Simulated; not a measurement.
**Run report: BaGd$_{2}$NiO$_{5}$, geometry relaxation (part 1 of 3)**

The run: geometry relaxation of BaGd$_{2}$NiO$_{5}$ (9 atoms in the cell). Method and program: DFT PBE+U, scalar-relativistic, plane waves, PAW, Ueff = 7 eV on Gd f; Ueff = 6.2 eV on Ni d, spin-polarised.

The structure derives from an entry of the Crystallography Open Database. Figures and captions count atoms from 1; the log counts them from 0 in places.

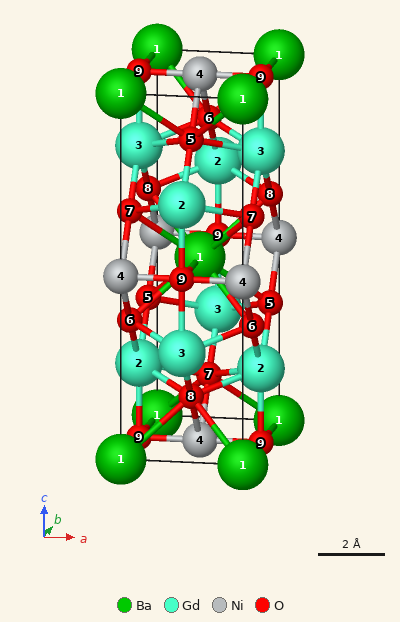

Fig. 1: The input geometry (ball-and-stick view of the cell 2 times as large as that of the calculation, set on its symmetry axes, seen slightly off an axis; atoms are numbered from 1 in the order of the input). An atom can appear more than once, as a periodic image.

### The input
```yaml
crystal:
  lattice:
    - [-1.89928909, 2.92368115, 5.75906994]
    - [1.89928909, -2.92368115, 5.75906994]
    - [1.89928909, 2.92368115, -5.75906994]
  atoms:
    - { symbol: Ba, position: [0.0, 0.0, 0.0] }
    - { symbol: Gd, position: [0.7027, 0.2027, 0.5], spin: 7.54 }
    - { symbol: Gd, position: [0.2973, 0.7973, 0.5], spin: 7.54 }
    - { symbol: Ni, position: [0.5, 0.5, 0.0], spin: 1.81 }
    - { symbol: O, position: [0.106, 0.351, 0.755] }
    - { symbol: O, position: [0.596, 0.351, 0.245] }
    - { symbol: O, position: [0.894, 0.649, 0.245] }
    - { symbol: O, position: [0.404, 0.649, 0.755] }
    - { symbol: O, position: [0.5, 0.0, 0.5] }
basis:
  ecutwfc: 420
kpoints:
  mp_grid: { grid: [8, 8, 8] }
hamiltonian:
  xc: pbe
  hubbard:
    sites:
      - { species: Gd, l: f, u_eff: 7.0 }
      - { species: Ni, l: d, u_eff: 6.2 }
scf:
  occupations: { method: gaussian, width: 0.02 }
  lower_state_search: "off"
output:
  forces: true
  stress: true
  eigenvalues: true
  populations: true
  hubbard: { sites: [{ species: Gd, l: f }] }
  write_density: true
  write_potential: true
  elf: true
  volumetric_format: npy
magnetization:
  spin_polarized: true
relax:
  adjacent_minimum: "off"
  f_tol: 0.005
  max_steps: 80
  cell: { stress_tol: 0.05 }
```

Run as:
```bash
dft run input.yaml --threads 8 --pin off --max-ram 14336MiB --backend cpu --events-out ev --progress --plain --runs-dir out
```

### Log
```
Ba: projections on atomic orbitals take those of the free atom [Kr 4d10] 5s2 5p6 6s2, of charge +0.00 (hamiltonian.pseudopotentials.projection_atoms); the dataset's partial waves leave at most 9.7e-6 of an orbital's norm unspanned inside its sphere
Gd: projections on atomic orbitals take those of the free atom [Kr 4d10] 4f7 5s2 5p6 5d1 6s2, of charge +0.00 (hamiltonian.pseudopotentials.projection_atoms); the dataset's partial waves leave at most 2.5e-4 of an orbital's norm unspanned inside its sphere
Ni: projections on atomic orbitals take those of the free atom [Ne] 3s2 3p6 3d8 4s2, of charge +0.00 (hamiltonian.pseudopotentials.projection_atoms); the dataset's partial waves leave at most 1.6e-6 of an orbital's norm unspanned inside its sphere
O: projections on atomic orbitals take those of the free atom [He] 2s2 2p4, of charge +0.00 (hamiltonian.pseudopotentials.projection_atoms); the dataset's partial waves leave at most 1.9e-8 of an orbital's norm unspanned inside its sphere
Engine: dft, aarch64-unknown-linux-gnu
Pseudopotentials: kind: paw
Pseudopotential: Ba, paw, valence charge 10, recommended cutoff 420 eV (normal), Ba.paw
Pseudopotential: Gd, paw, valence charge 18, recommended cutoff 420 eV (normal), Gd.paw
Pseudopotential: Ni, paw, valence charge 18, recommended cutoff 420 eV (normal), Ni.paw
Pseudopotential: O, paw, valence charge 6, recommended cutoff 420 eV (normal), O.paw
Functional definition: PBE
  parameter kappa = 0.804
  parameter beta = 0.06672455060314922
  exchange = pbe_x(kappa = kappa, mu = beta*pi^2/3)
  correlation = pbe_c(beta = beta)
Crystal: 9 atoms, lattice volume = 127.919 Å³
Basis set: ecut = 420 eV, 2505 PW (Γ), exchange–correlation on 90×90×90 points (8 copies of the dense FFT grid, shifted against one another)
Bands: 67, of which v1, the nominal top of the filled ones, is band 47 counted from 1 (46 counted from 0)
Symmetry: 8 space group operations
Space group: Immm (ITA 71), of the structure as read, at distance tolerance 5.0e-5 Å
Magnetic group: BNS 71.533 (UNI 631), of the structure as read, at distance tolerance 5.0e-5 Å
k-points: 95 of 512
Non-local potential: Ba, projectors of the file, l = 0: 3, l = 1: 2, l = 2: 2, l = 3: 2
Non-local potential: Gd, projectors of the file, l = 0: 3, l = 1: 2, l = 2: 2, l = 3: 3
Non-local potential: Ni, projectors of the file, l = 0: 3, l = 1: 2, l = 2: 3, l = 3: 1
Non-local potential: O, projectors of the file, l = 0: 2, l = 1: 2, l = 2: 1
PAW form: soft (Blöchl's): semilocal exchange-correlation on the pseudo side does not see the compensation charge
PAW one-centre angular grid: Ba, 194 points (default); XC on 64 Gauss nodes
PAW one-centre angular grid: Gd, 590 points (default); XC on 64 Gauss nodes
PAW one-centre angular grid: Ni, 590 points (default); XC on 64 Gauss nodes
PAW one-centre angular grid: O, 110 points (default); XC on 64 Gauss nodes
Initial density: superposition of atomic densities (chi_scale 0.1, normalization cell, long waves kept (reshape's long-wave potential 0.02 eV rms))
Starting moments: Σ|m| = 16.89 μB on 3 of 9 sites
Initial wavefunctions: pseudopotential atomic-orbital guess
Functional: x = pbe(κ = 0.804, μ = 0.2195149727645171), c = pbe(β = 0.06672455060314922)
SCF iter   1: F=—  HF=-33292.309788 eV  |F-HF|=—  |Δ(HF+E_count)|=         —  Δρ=2.06e-1 (↑1.79e-1 ↓2.06e-1)  dr2=1.32e1  dr2_m=3.95e1  M=15.464 μB ∫|m|=15.810 μB  β_m=0.30  ethr=3.10e-3  ⟨swp⟩=8.5  Hψ=56429  notcnv=0  defer=37
preconditioner: auto → Kerker (q_TF=auto, 2.592 Å⁻¹)  [metal: Δε(μ)=0.016 eV  Ē_g=13.558 eV  σ=0.020 eV  W_gap=0.38  n_scr=38 (ndim 8)  ℏωp=29.7 eV  f_vac=0.000  D(μ)=3.61/eV (n_scr^D=30)]
spin=Collinear: Kerker preconditioning applied to the charge; magnetization (m = ρ↑ − ρ↓) channel mixes plain (no charge-response kernel on spin).
SCF iter   2: F=—  HF=-33295.033673 eV  |F-HF|=—  |Δ(HF+E_count)|=    2.72e0  Δρ=1.39e-1 (↑1.26e-1 ↓1.39e-1)  dr2=2.03e0  dr2_m=1.99e1  M=16.000 μB ∫|m|=16.338 μB  β_m=1.00  ethr=3.10e-3  ⟨swp⟩=3.0  Hψ=27643  notcnv=0  defer=1436
preconditioner: auto → Resta (q_TF=auto, 2.592 Å⁻¹)  ε∞=5.7  [insulator: Δε(μ)=0.407 eV  Ē_g=13.785 eV  σ=0.020 eV  W_gap=1.00  n_scr=38 (ndim 8)  ℏωp=29.7 eV  f_vac=0.000  D(μ)=0.00/eV (n_scr^D=0)  ε∞_Penn≈5.7]
spin=Collinear: Resta preconditioning applied to the charge; magnetization (m = ρ↑ − ρ↓) channel mixes plain (no charge-response kernel on spin).
SCF iter   3: F=—  HF=-33293.365419 eV  |F-HF|=—  |Δ(HF+E_count)|=    1.67e0  Δρ=2.10e-2 (↑1.83e-2 ↓2.10e-2)  dr2=9.63e-1  dr2_m=1.25e-1  M=16.000 μB ∫|m|=16.156 μB  β_m=1.00  ethr=2.16e-3  ⟨swp⟩=3.0  Hψ=28223  notcnv=0  defer=1327
SCF iter   4: F=—  HF=-33296.619926 eV  |F-HF|=—  |Δ(HF+E_count)|=    3.25e0  Δρ=8.14e-3 (↑8.14e-3 ↓7.13e-3)  dr2=2.06e-1  dr2_m=3.32e-3  M=16.000 μB ∫|m|=16.112 μB  β_m=0.30  ethr=1.02e-3  ⟨swp⟩=3.4  Hψ=26219  notcnv=0  defer=1227
SCF iter   5: F=—  HF=-33298.579894 eV  |F-HF|=—  |Δ(HF+E_count)|=    1.96e0  Δρ=4.66e-3 (↑3.11e-3 ↓4.66e-3)  dr2=4.55e-2  dr2_m=8.18e-3  M=16.000 μB ∫|m|=16.113 μB  β_m=1.00  ethr=2.19e-4  ⟨swp⟩=3.7  Hψ=28379  notcnv=0  defer=1228
SCF iter   6: F=—  HF=-33299.482800 eV  |F-HF|=—  |Δ(HF+E_count)|=   9.03e-1  Δρ=2.84e-3 (↑1.92e-3 ↓2.84e-3)  dr2=1.89e-2  dr2_m=1.57e-3  M=16.000 μB ∫|m|=16.109 μB  β_m=0.30  ethr=4.84e-5  ⟨swp⟩=3.4  Hψ=25565  notcnv=0  defer=1223
SCF iter   7: F=—  HF=-33299.948973 eV  |F-HF|=—  |Δ(HF+E_count)|=   4.66e-1  Δρ=1.99e-3 (↑1.99e-3 ↓1.26e-3)  dr2=2.41e-3  dr2_m=1.96e-3  M=16.000 μB ∫|m|=16.106 μB  β_m=0.30  ethr=2.01e-5  ⟨swp⟩=3.7  Hψ=29423  notcnv=0  defer=1187
SCF iter   8: F=—  HF=-33300.184865 eV  |F-HF|=—  |Δ(HF+E_count)|=   2.36e-1  Δρ=2.47e-3 (↑1.05e-3 ↓2.47e-3)  dr2=4.11e-3  dr2_m=3.41e-3  M=16.000 μB ∫|m|=16.106 μB  β_m=0.30  ethr=2.56e-6  ⟨swp⟩=2.9  Hψ=26054  notcnv=0  defer=1186
SCF iter   9: F=—  HF=-33300.307524 eV  |F-HF|=—  |Δ(HF+E_count)|=   1.23e-1  Δρ=2.48e-3 (↑9.96e-4 ↓2.48e-3)  dr2=3.41e-3  dr2_m=3.36e-3  M=16.000 μB ∫|m|=16.106 μB  β_m=0.30  ethr=2.56e-6  ⟨swp⟩=2.6  Hψ=24578  notcnv=0  defer=1186
SCF iter  10: F=—  HF=-33300.369768 eV  |F-HF|=—  |Δ(HF+E_count)|=   6.22e-2  Δρ=1.81e-3 (↑1.19e-3 ↓1.81e-3)  dr2=8.39e-4  dr2_m=2.57e-3  M=16.000 μB ∫|m|=16.105 μB  β_m=0.30  ethr=2.56e-6  ⟨swp⟩=2.5  Hψ=24463  notcnv=0  defer=1181
SCF iter  11: F=—  HF=-33300.402152 eV  |F-HF|=—  |Δ(HF+E_count)|=   3.24e-2  Δρ=1.49e-3 (↑1.49e-3 ↓9.37e-4)  dr2=3.51e-4  dr2_m=1.71e-3  M=16.000 μB ∫|m|=16.104 μB  β_m=0.30  ethr=8.93e-7  ⟨swp⟩=2.6  Hψ=26282  notcnv=0  defer=1174
Mixer restart at iter 11: flushing history
spin-set hold released at iteration 11 (site moments contracting): the magnetisation degrees of freedom join the quasi-Newton model from the next iteration; the mixer history was flushed
SCF iter  12: F=—  HF=-33300.418717 eV  |F-HF|=—  |Δ(HF+E_count)|=   1.66e-2  Δρ=1.30e-3 (↑9.94e-4 ↓1.30e-3)  dr2=1.89e-4  dr2_m=1.52e-3  M=16.000 μB ∫|m|=16.105 μB  β_m=0.65  ethr=3.74e-7  ⟨swp⟩=2.2  Hψ=22666  notcnv=0  defer=1174
SCF iter  13: F=—  HF=-33300.438711 eV  |F-HF|=—  |Δ(HF+E_count)|=   2.00e-2  Δρ=1.13e-3 (↑1.13e-3 ↓7.36e-4)  dr2=1.91e-3  dr2_m=8.05e-5  M=16.000 μB ∫|m|=16.104 μB  β_m=0.57  ethr=2.01e-7  ⟨swp⟩=3.1  Hψ=33800  notcnv=0  defer=1174
SCF iter  14: F=—  HF=-33300.437963 eV  |F-HF|=—  |Δ(HF+E_count)|=   7.48e-4  Δρ=5.46e-4 (↑1.36e-4 ↓5.46e-4)  dr2=4.51e-4  dr2_m=1.02e-4  M=16.000 μB ∫|m|=16.105 μB  β_m=0.68  ethr=2.01e-7  ⟨swp⟩=3.0  Hψ=28709  notcnv=0  defer=1174
SCF iter  15: F=—  HF=-33300.437922 eV  |F-HF|=—  |Δ(HF+E_count)|=   4.10e-5  Δρ=1.38e-4 (↑6.55e-5 ↓1.38e-4)  dr2=3.73e-5  dr2_m=7.93e-6  M=16.000 μB ∫|m|=16.105 μB  β_m=0.64  ethr=2.01e-7  ⟨swp⟩=2.0  Hψ=24018  notcnv=0  defer=1175
SCF iter  16: F=—  HF=-33300.437862 eV  |F-HF|=—  |Δ(HF+E_count)|=   6.02e-5  Δρ=4.75e-5 (↑2.83e-5 ↓4.75e-5)  dr2=4.25e-6  dr2_m=6.30e-7  M=16.000 μB ∫|m|=16.105 μB  β_m=0.79  ethr=3.97e-8  ⟨swp⟩=2.0  Hψ=20397  notcnv=0  defer=1174
SCF iter  17: F=—  HF=-33300.437864 eV  |F-HF|=—  |Δ(HF+E_count)|=   1.52e-6  Δρ=3.29e-5 (↑1.50e-5 ↓3.29e-5)  dr2=1.28e-6  dr2_m=2.30e-7  M=16.000 μB ∫|m|=16.105 μB  β_m=0.89  ethr=4.53e-9  ⟨swp⟩=2.0  Hψ=19630  notcnv=0  defer=1174
SCF iter  18: F=—  HF=-33300.437864 eV  |F-HF|=—  |Δ(HF+E_count)|=   8.07e-7  Δρ=1.39e-5 (↑9.79e-6 ↓1.39e-5)  dr2=4.06e-7  dr2_m=3.01e-8  M=16.000 μB ∫|m|=16.105 μB  β_m=0.89  ethr=1.36e-9  ⟨swp⟩=2.0  Hψ=20412  notcnv=0  defer=1174
SCF iter  19: F=—  HF=-33300.437864 eV  |F-HF|=—  |Δ(HF+E_count)|=   5.10e-8  Δρ=9.36e-6 (↑5.90e-6 ↓9.36e-6)  dr2=1.50e-7  dr2_m=1.02e-8  M=16.000 μB ∫|m|=16.105 μB  β_m=0.95  ethr=4.32e-10  ⟨swp⟩=2.0  Hψ=20470  notcnv=0  defer=1174
SCF iter  20: F=-33300.437864 eV  HF=-33300.437865 eV  |F-HF|=7.66e-9  |Δ(HF+E_count)|=   1.96e-8  Δρ=2.62e-6 (↑1.44e-6 ↓2.62e-6)  dr2=1.04e-8  dr2_m=1.37e-9  M=16.000 μB ∫|m|=16.105 μB  ethr=1.06e-10  ⟨swp⟩=20.3  Hψ=113781  notcnv=0
SCF 1 converged in 20 iterations: F = -33300.437864 eV  dr2 = 1.04e-8
  greatest PAW one-centre occupation: 1.002 electrons in one spin orbital (limit 2), on the Ni atom at site 3 (counted from 0), in its partial waves of l = 1
relax step   1: F+E_penalty+E_count = -33300.43786450 eV  Δ(F+E_penalty+E_count) = +0.000e0 eV  max|allowed force component| = 2.838e-1 eV/Å  Δτ_max = 0.0000 Å  P = +3.354 GPa  Ω = 127.919 Å³  (20 SCF iters, dr2 threshold 1.00e-7 eV, accepted)
Crystal: 9 atoms, lattice volume = 132.708 Å³
Basis set: ecut = 420 eV, 2621 PW (Γ), exchange–correlation on 90×90×90 points (8 copies of the dense FFT grid, shifted against one another)
Initial density: handed on by an earlier stage of this run
Starting moments: Σ|m| = 16.89 μB on 3 of 9 sites; this step starts from the density that it was given
Initial wavefunctions: those handed on with the density
iter 1 solved again at ethr=3.13e-5 eV; its pass at ethr=3.10e-3 eV (dr2=2.95e-2 eV) is discarded
SCF iter   1: F=—  HF=-33300.214388 eV  |F-HF|=—  |Δ(HF+E_count)|=         —  Δρ=2.42e-2 (↑2.03e-2 ↓2.42e-2)  dr2=2.99e-2  dr2_m=5.90e-1  M=16.000 μB ∫|m|=16.111 μB  β_m=0.30  ethr=3.13e-5  ⟨swp⟩=3.7  Hψ=79727  notcnv=0  defer=1
preconditioner: auto → Resta (q_TF=auto, 2.576 Å⁻¹)  ε∞=5.0  [insulator: Δε(μ)=1.936 eV  Ē_g=14.530 eV  σ=0.020 eV  W_gap=1.00  n_scr=38 (ndim 8)  ℏωp=29.2 eV  f_vac=0.021  D(μ)=0.00/eV (n_scr^D=0)  ε∞_Penn≈5.0]
spin=Collinear: Resta preconditioning applied to the charge; magnetization (m = ρ↑ − ρ↓) channel mixes plain (no charge-response kernel on spin).
SCF iter   2: F=—  HF=-33300.312340 eV  |F-HF|=—  |Δ(HF+E_count)|=   9.80e-2  Δρ=1.74e-2 (↑1.47e-2 ↓1.74e-2)  dr2=1.23e-2  dr2_m=3.09e-1  M=16.000 μB ∫|m|=16.113 μB  β_m=0.65  ethr=3.13e-5  ⟨swp⟩=2.8  Hψ=25420  notcnv=0  defer=9
SCF iter   3: F=—  HF=-33300.429270 eV  |F-HF|=—  |Δ(HF+E_count)|=   1.17e-1  Δρ=1.22e-3 (↑1.22e-3 ↓1.16e-3)  dr2=5.19e-3  dr2_m=2.24e-4  M=16.000 μB ∫|m|=16.118 μB  β_m=0.58  ethr=1.30e-5  ⟨swp⟩=3.8  Hψ=28897  notcnv=0  defer=9
SCF iter   4: F=—  HF=-33300.428230 eV  |F-HF|=—  |Δ(HF+E_count)|=   1.04e-3  Δρ=3.05e-4 (↑2.25e-4 ↓3.05e-4)  dr2=1.44e-4  dr2_m=4.13e-5  M=16.000 μB ∫|m|=16.120 μB  β_m=0.74  ethr=5.52e-6  ⟨swp⟩=2.1  Hψ=24056  notcnv=0  defer=9
SCF iter   5: F=—  HF=-33300.428186 eV  |F-HF|=—  |Δ(HF+E_count)|=   4.36e-5  Δρ=1.65e-4 (↑1.28e-4 ↓1.65e-4)  dr2=5.51e-5  dr2_m=3.90e-6  M=16.000 μB ∫|m|=16.121 μB  β_m=0.72  ethr=1.53e-7  ⟨swp⟩=2.7  Hψ=22281  notcnv=0  defer=9
SCF iter   6: F=—  HF=-33300.428186 eV  |F-HF|=—  |Δ(HF+E_count)|=   2.86e-7  Δρ=1.07e-4 (↑8.09e-5 ↓1.07e-4)  dr2=2.52e-5  dr2_m=1.71e-6  M=16.000 μB ∫|m|=16.121 μB  β_m=0.63  ethr=5.86e-8  ⟨swp⟩=2.8  Hψ=22436  notcnv=0  defer=9
SCF iter   7: F=—  HF=-33300.428184 eV  |F-HF|=—  |Δ(HF+E_count)|=   2.13e-6  Δρ=4.57e-5 (↑4.09e-5 ↓4.57e-5)  dr2=5.81e-6  dr2_m=5.62e-7  M=16.000 μB ∫|m|=16.121 μB  β_m=0.82  ethr=2.68e-8  ⟨swp⟩=2.0  Hψ=21033  notcnv=0  defer=9
SCF iter   8: F=—  HF=-33300.428186 eV  |F-HF|=—  |Δ(HF+E_count)|=   2.15e-6  Δρ=3.94e-5 (↑2.59e-5 ↓3.94e-5)  dr2=3.87e-6  dr2_m=1.25e-7  M=16.000 μB ∫|m|=16.122 μB  β_m=0.69  ethr=6.19e-9  ⟨swp⟩=2.0  Hψ=21282  notcnv=0  defer=9
iter 9 did not close the SCF: its close was put off until two iterations running show no level that it waits for move by more than its bar (scf_convergence_deferred on its scf_iter line)
SCF iter   9: F=-33300.428186 eV  HF=-33300.428186 eV  |F-HF|=2.48e-8  |Δ(HF+E_count)|=   1.61e-7  Δρ=7.69e-6 (↑5.05e-6 ↓7.69e-6)  dr2=5.67e-8  dr2_m=2.18e-8  M=16.000 μB ∫|m|=16.122 μB  β_m=0.84  ethr=9.57e-10  ⟨swp⟩=11.7  Hψ=106111  notcnv=0
iter 10 did not close the SCF: its close was put off until two iterations running show no level that it waits for move by more than its bar (scf_convergence_deferred on its scf_iter line)
SCF iter  10: F=-33300.428186 eV  HF=-33300.428186 eV  |F-HF|=1.72e-8  |Δ(HF+E_count)|=   1.03e-7  Δρ=2.87e-6 (↑2.40e-6 ↓2.87e-6)  dr2=1.16e-8  dr2_m=3.49e-9  M=16.000 μB ∫|m|=16.122 μB  β_m=0.76  ethr=6.03e-11  ⟨swp⟩=8.3  Hψ=88338  notcnv=0
SCF iter  11: F=-33300.428186 eV  HF=-33300.428186 eV  |F-HF|=1.46e-9  |Δ(HF+E_count)|=   1.48e-9  Δρ=1.14e-6 (↑6.27e-7 ↓1.14e-6)  dr2=1.96e-9  dr2_m=4.31e-10  M=16.000 μB ∫|m|=16.122 μB  ethr=1.24e-11  ⟨swp⟩=8.0  Hψ=82842  notcnv=0
SCF 2 converged in 11 iterations: F = -33300.428186 eV  dr2 = 1.96e-9
[... from here on the iterations of each SCF are left out, up to the last one ...]
relax step   2: F+E_penalty+E_count = -33300.42818641 eV  Δ(F+E_penalty+E_count) = +9.678e-3 eV  max|allowed force component| = 4.466e-1 eV/Å  Δτ_max = 0.0442 Å  P = -1.917 GPa  Ω = 132.708 Å³  energy of the carried Pulay correction = -1.426e-2 eV  (11 SCF iters, dr2 threshold 9.00e-7 eV, accepted)
Crystal: 9 atoms, lattice volume = 130.729 Å³
Basis set: ecut = 420 eV, 2589 PW (Γ), exchange–correlation on 90×90×90 points (8 copies of the dense FFT grid, shifted against one another)
preconditioner: auto → Resta (q_TF=auto, 2.582 Å⁻¹)  ε∞=5.0  [insulator: Δε(μ)=2.114 eV  Ē_g=14.626 eV  σ=0.020 eV  W_gap=1.00  n_scr=38 (ndim 8)  ℏωp=29.4 eV  f_vac=0.018  D(μ)=0.00/eV (n_scr^D=0)  ε∞_Penn≈5.0]
spin=Collinear: Resta preconditioning applied to the charge; magnetization (m = ρ↑ − ρ↓) channel mixes plain (no charge-response kernel on spin).
the search or the solves at the SCF's close seem to have found levels that the self-consistency loop had missed (the run counts 1). By its estimate they hold under 1e-12 electrons; where the run keeps them, the occupations were computed again with them
SCF 3 converged in 9 iterations: F = -33300.476645 eV  dr2 = 8.57e-9
```

Time and hardware: the PBE+U cell relaxation behind this (9 atoms in its input) needed 4.3 min (wall time) on 8 threads of Arm Neoverse V1, with a peak memory of 2.2 GiB. The host was shared, so the time is rough. The program was a development build.
